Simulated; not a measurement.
# ScB (quintet): inputs that go wrong

2 inputs are run for ScB (quintet) as typed; the log has to tell whether the result can be used and what must change.

Computed with an electronic-structure code, Gaussian basis. Level: the settings change from run to run.

24 further runs of the same task are left out: 10 for a known fault of the program, 4 that didn't finish, 10 set aside as unsound or not needed.

## Step 1: What is computed

The geometry is a PBE0/def2-TZVP stationary point (not a proven minimum) of the parent state, kept for this charge and spin.

2 atoms, charge 0, spin multiplicity 5.

Atoms are counted from 1 here; the program's logs count them from 0.

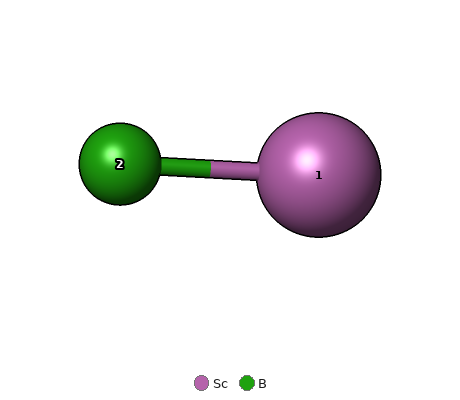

The structure; scandium pink, boron green; atoms are numbered from 1 in the order of the file.

## Step 2: Input 1

Input file in.yaml:

```yaml
crystal:
  periodic: [false, false, false]
  atoms:
    - {symbol: Sc, position_ang: [0.000000, 0.000000, 0.000000]}
    - {symbol: B, position_ang: [0.000000, 0.000000, 2.134400]}
basis:
  gaussian: {orbitals: def2-SVP}
magnetization: {spin_polarized: false, initial_magnetization: 5}
correlation: {active_space: {window: {electrons: 4, orbitals: 10}}}
```

The run is started by

```console
> dft run in.yaml --threads 1 --pin off --events-out ev --progress --plain --max-ram 2393MiB
```

Log:

```text
Error: a molecule whose nuclei and cores have a total charge of 26 cannot have a net charge of 0 together with 5 unpaired electrons
```

Run time: 0.03 s. Hardware: 1 thread of Arm Neoverse V1, shared host.

What is wrong: The run was refused. The number of unpaired electrons doesn't fit the electron count. Cure: make charge and initial_magnetization agree.

## Step 3: Input 2

Input file in.yaml:

```yaml
crystal:
  periodic: [false, false, false]
  atoms:
    - {symbol: Sc, position_ang: [0.000000, 0.000000, 0.000000]}
    - {symbol: B, position_ang: [0.000000, 0.000000, 2.134400]}
basis:
  gaussian: {orbitals: def2-SVP, point_charges: [{charge: -1.00, position_ang: [2.937, 0.009, -0.567]}]}
magnetization: {spin_polarized: true, initial_magnetization: 12}
hamiltonian: {xc: hf}
accuracy: high
scf: {lower_state_search: off}
output: {forces: true, orbitals: {seedname: orbitals}}
```

Same command.

Log, shortened:

```text
Functional definition: HF
  name "HF"
  cite "Fock, Z. Phys. 61, 126 (1930) doi:10.1007/BF01340294"
  parent pbe
[...]
945 factors; integrals over basis functions are off by at most 4.4e-9 eV
[...]
mean field -21260.27257288 eV, -781.3006063229 hartree, gradient 2.4e-8 eV, S^2 42.000172; 0 other end points of the search recorded, 0 dependent functions left out
[...]
reference -21260.27257288 eV, -781.3006063229 hartree; 19, 7 occupied and 26, 38 virtual orbitals, 945 factors
Total energy: -21260.27257288 eV, -781.3006063229 hartree
Atom 0 at     0.000000     0.000000     0.000000 Å, force     1.537381     0.004711    -3.893655 eV/Å
Atom 1 at     0.000000     0.000000     2.134400 Å, force    -0.485910    -0.001489     4.043789 eV/Å
Dipole moment:     0.449556     0.001378    -1.536626 e Å
Checks for a lower state left out: stability, starts, cluster_reference, orbital_swaps, neighbouring_geometries, increment
```

Wall time 1.1 s (1 thread of Arm Neoverse V1, shared host).

What is wrong: The run converged, which proves nothing about the input. Far too many unpaired electrons are asked for. Its energy belongs to the state of multiplicity 13, not to the quintet that was meant. Fix: set initial_magnetization to that of the wanted state.

## Step 4: How the runs ended

```csv
input,level,ended,cause,time
1,"CASSCF(4,10)/def2-SVP",refused,the number of unpaired electrons doesn't fit the electron count,0.03 s
2,HF/def2-SVP,converged,far too many unpaired electrons are asked for,1.1 s
```

1 refused, 1 converged. The input that converges on a wrong geometry or spin is the dangerous one: no error points at it, so geometry and ⟨S²⟩ have to be checked.
